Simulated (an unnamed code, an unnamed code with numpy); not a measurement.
# Band extrema and thermoelectric coefficients of NaCl, part 2 of 2

Aim: where do the bands of NaCl have their extrema, how heavy are electrons and holes, and what Seebeck coefficient follows?

unnamed code; DFT PBE, scalar-relativistic, plane waves, PAW.

So far, gap on the ground-state mesh (eV): step 2 (a first look on a coarse mesh) 5.15; step 5 (k-mesh 8×8×8, smearing width 0.01 eV, other band count) 5.15.

The database entry behind the starting cell differs from later determinations by our own check (an axis about 0.4 % short against later determinations), so it need not match the best structure at ambient conditions.

## 6. Boltzmann transport at constant relaxation time

Boltzmann transport with one relaxation time: doping only moves the chemical potential, and τ drops out of the Seebeck and Hall coefficients.

This step: DFT PBE, scalar-relativistic, plane waves, PAW (unnamed code with numpy post-processing).

This step gave:

* hole density-of-states mass at 300 K: 7.42 m_e, all valleys
* electron density-of-states mass at 300 K: 0.402 m_e, all valleys; rough where light
* gap used: 5.149 eV

Rigid bands, constant relaxation time; rows that the mesh does not resolve are left out; x, y and z agree. Transport, by row, the first 40 of 48 rows:

```tsv
T (K)	doping (cm^-3, + holes)	mu - E_VBM (eV)	S x (uV/K)	sigma/tau x (1/(Ω m s))	kappa_e/tau x (W/(m K s))	S² sigma/tau x (W/(m K² s))	R_H, B along z (cm³/C)	Lorenz number (1e-8 V²/K²)	conductivity mass (m_e)	minority/majority carriers	mean S with tau ~ 1/DOS (uV/K)
300	-1.00e21	5.927	-13.5	5.17e19	3.76e14	9.36e9	-0.00623	2.43	0.545	1.40e-100	-4.4
300	-3.00e20	5.527	-28.2	1.82e19	1.31e14	1.45e10	-0.0208	2.4	0.465	2.40e-93	-16
300	-1.00e20	5.335	-56	6.54e18	4.51e13	2.05e10	-0.0624	2.3	0.431	1.20e-89	-33.1
300	-3.00e19	5.228	-113.6	2.02e18	1.28e13	2.61e10	-0.208	2.11	0.418	2.50e-87	-81.1
300	-1.00e19	5.174	-188.4	6.84e17	4.03e12	2.43e10	-0.624	1.96	0.412	6.10e-86	-146
300	-3.00e18	5.133	-284.1	2.07e17	1.17e12	1.67e10	-2.08	1.88	0.409	9.70e-85	-234.9
300	-1.00e18	5.102	-376.3	6.90e16	3.85e11	9.77e9	-6.23	1.86	0.408	9.80e-84	-324.7
300	-1.00e17	5.042	-573.7	6.90e15	3.83e10	2.27e9	-62.3	1.85	0.408	1.00e-81	-520.9
300	1.00e17	0.2205	954.7	9.07e14	5.06e9	8.27e8	72.1	1.86	3.11	1.00e-81	905.1
300	1.00e18	0.161	756.3	9.07e15	5.06e10	5.19e9	7.21	1.86	3.11	1.00e-83	706.7
300	3.00e18	0.1326	661.7	2.72e16	1.52e11	1.19e10	2.4	1.86	3.11	1.10e-84	612.1
300	1.00e19	0.1013	558	9.07e16	5.07e11	2.83e10	0.721	1.86	3.11	1.00e-85	508.5
300	3.00e19	0.0726	463.6	2.72e17	1.52e12	5.85e10	0.24	1.86	3.11	1.10e-86	414.3
300	1.00e20	0.0403	360.8	9.07e17	5.10e12	1.18e11	0.0718	1.88	3.11	9.60e-88	312.2
300	3.00e20	0.0085	269	2.72e18	1.56e13	1.97e11	0.0238	1.91	3.11	9.40e-89	221.7
300	1.00e21	-0.0339	174.9	8.98e18	5.41e13	2.75e11	0.00699	2.01	3.14	5.50e-90	130.8
600	-1.00e21	5.923	-26.9	5.14e19	7.40e14	3.71e10	-0.00623	2.4	0.548	2.80e-50	-10.1
600	-3.00e20	5.521	-55.7	1.80e19	2.49e14	5.59e10	-0.0208	2.3	0.469	2.20e-46	-31.5
600	-1.00e20	5.324	-105.2	6.43e18	8.18e13	7.11e10	-0.0625	2.12	0.438	3.00e-44	-69.8
600	-3.00e19	5.202	-185.5	1.98e18	2.32e13	6.83e10	-0.208	1.95	0.426	1.10e-42	-141.6
600	-1.00e19	5.127	-272.1	6.68e17	7.54e12	4.95e10	-0.625	1.88	0.422	1.40e-41	-224.2
600	-3.00e18	5.058	-372.8	2.01e17	2.23e12	2.80e10	-2.08	1.85	0.42	1.70e-40	-322.9
600	-1.00e18	4.999	-466.6	6.71e16	7.42e11	1.46e10	-6.25	1.84	0.42	1.60e-39	-416.1
600	-1.00e17	4.879	-664.7	6.71e15	7.41e10	2.97e9	-62.4	1.84	0.42	1.60e-37	-613.8
600	1.00e17	0.4992	1050	8.57e14	9.39e9	9.45e8	67.2	1.83	3.29	1.60e-37	991.4
600	1.00e18	0.3802	851.7	8.57e15	9.39e10	6.22e9	6.72	1.83	3.29	1.60e-39	793
600	3.00e18	0.3233	757	2.57e16	2.82e11	1.47e10	2.24	1.83	3.29	1.80e-40	698.3
600	1.00e19	0.261	653.3	8.57e16	9.39e11	3.66e10	0.672	1.83	3.29	1.60e-41	594.6
600	3.00e19	0.204	558.8	2.57e17	2.82e12	8.02e10	0.224	1.83	3.29	1.80e-42	500.1
600	1.00e20	0.141	455.4	8.56e17	9.40e12	1.78e11	0.0671	1.83	3.29	1.60e-43	396.8
600	3.00e20	0.0821	362	2.56e18	2.82e13	3.36e11	0.0223	1.84	3.3	1.70e-44	303.6
600	1.00e21	0.0125	262.2	8.46e18	9.46e13	5.82e11	0.00661	1.86	3.33	1.30e-45	204.7
900	-1.00e21	5.916	-40.1	5.10e19	1.08e15	8.22e10	-0.00624	2.34	0.552	2.30e-33	-15.5
900	-3.00e20	5.51	-81.6	1.78e19	3.52e14	1.18e11	-0.0209	2.2	0.475	1.50e-30	-48
900	-1.00e20	5.303	-144.4	6.31e18	1.14e14	1.31e11	-0.0626	2.01	0.447	6.30e-29	-102
900	-3.00e19	5.16	-233.7	1.94e18	3.31e13	1.06e11	-0.209	1.89	0.436	1.30e-27	-185.4
900	-1.00e19	5.06	-323.8	6.51e17	1.09e13	6.83e10	-0.626	1.85	0.433	1.40e-26	-273.2
900	-3.00e18	4.961	-425.8	1.96e17	3.24e12	3.55e10	-2.08	1.84	0.431	1.70e-25	-374.4
900	-1.00e18	4.875	-520	6.54e16	1.08e12	1.77e10	-6.25	1.83	0.431	1.60e-24	-468.3
900	-1.00e17	4.695	-718.2	6.54e15	1.08e11	3.37e9	-62.5	1.83	0.431	1.60e-22	-666.3
```

Mean of the diagonal. The Seebeck coefficient by p-type doping:

```tsv
p-type doping (cm^-3)	300 K (μV/K)	600 K (μV/K)	900 K (μV/K)
1.0e17	955	1050	1104
1.0e18	756	852	905
3.0e18	662	757	810
1.0e19	558	653	707
3.0e19	464	559	612
1.0e20	361	455	509
3.0e20	269	362	414
1.0e21	175	262	313
```

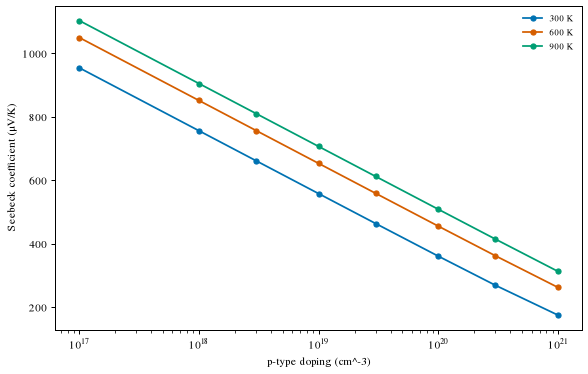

Seebeck coefficient against p-type doping.

The density of states has structure finer than the step of the table below, so its rows give means over 0.5 eV, whole bins alone (the curve runs from -1.5 to 6.62 eV). Peaks (eV: height): -0.30: 6.68.

Density of states against energy, zero at the valence-band maximum; means over each step:

```tsv
energy (eV)	density of states (states/eV/cell)
-1.0	1.94
-0.5	5.35
0.0	1.32
0.5	0
1.0	0
1.5	0
2.0	0
2.5	0
3.0	0
3.5	0
4.0	0
4.5	0
5.0	0.00354
5.5	0.0534
6.0	0.109
```

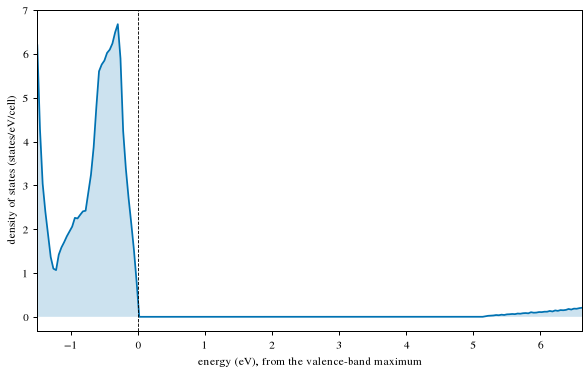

Density of states against energy.

Settings: bands on 16×16×16 points, 940 star functions (5 a point), sums on 99×99×99; no shift of the gap.

The thermal density-of-states mass of electrons, 0.40 mₑ, agrees with 0.40 mₑ from the curvature and the valley count.

## 7. What came out

* gap: 5.149 eV, direct
* valence-band maximum: Γ
* conduction-band minimum: Γ
* electron masses (mₑ): 0.398, 0.398, 0.398
* hole masses along [100], from the top branch down (mₑ): 2.8, 2.8, 0.631
* hole masses along [111], from the top branch down (mₑ): 5.06, 5.06, 0.524
* Seebeck coefficient at 300 K, n-type 1e19 cm⁻³ (x, y, z): -188, -188, -188 µV/K
* Seebeck coefficient at 300 K, p-type 1e19 cm⁻³ (x, y, z): 558, 558, 558 µV/K

**Reading.** NaCl has a direct gap of 5.15 eV at this level, from Γ to Γ, with conductivity masses of 0.40 mₑ (from the curvature) for electrons and 3.1 mₑ (thermal average) for holes. The conduction valley is nearly isotropic. The valence top is 3-fold degenerate, so holes have several branches whose masses depend on direction. At 1e20 cm⁻³ and 300 K the power factor over τ is larger for holes, by a factor of 5.8; equal relaxation times are assumed, which favours heavy bands. Between 1e17 and 1e18 cm⁻³ the Seebeck coefficient of holes falls by 198 µV/K, the (k/e) ln 10 = 198 µV/K a decade of a non-degenerate gas. Holes in wide-gap halides tend to trap themselves and hop, and such crystals are hard to dope, so the p-type rows are formal. Semilocal functionals usually give gaps that are too small, and light masses that are too light along with them. The cell is held at the given size, where this functional leaves a pressure of 1.0 GPa; gaps, masses and elastic constants belong to that cell. Without spin–orbit coupling the valence top is threefold; the coupling would split off one band and change the heavy-hole masses.

Wall times in the study that this comes from, which may hold more runs than are used here (unnamed code, PBE, NaCl, 2 atoms, cutoff 420 eV), all on 8 threads of Arm Neoverse N1, shared host:

| run | k-mesh | dense mesh | wall time |
| --- | --- | --- | --- |
| SCF | 6×6×6 | – | 0.41 s |
| SCF | 8×8×8 | – | 0.57 s |
| SCF, dense-mesh levels and bands, from a saved state | 8×8×8 | 16×16×16 | 1.2 s |
| SCF and states at listed k-points, from a saved state | 8×8×8 | – | 0.98 s |

[Launcher and loader lines and one remark on files are left out of these logs.]

[Logs are printed without paths, hosts, clocks, repeated set-up lines and the standing remarks that a program may print on its own settings, such as how far it seeks lower states.]

[Hosts, paths, dates, database ids (printed as entryN), source tags and the programs' standing remarks are cut or masked in the printed files.]
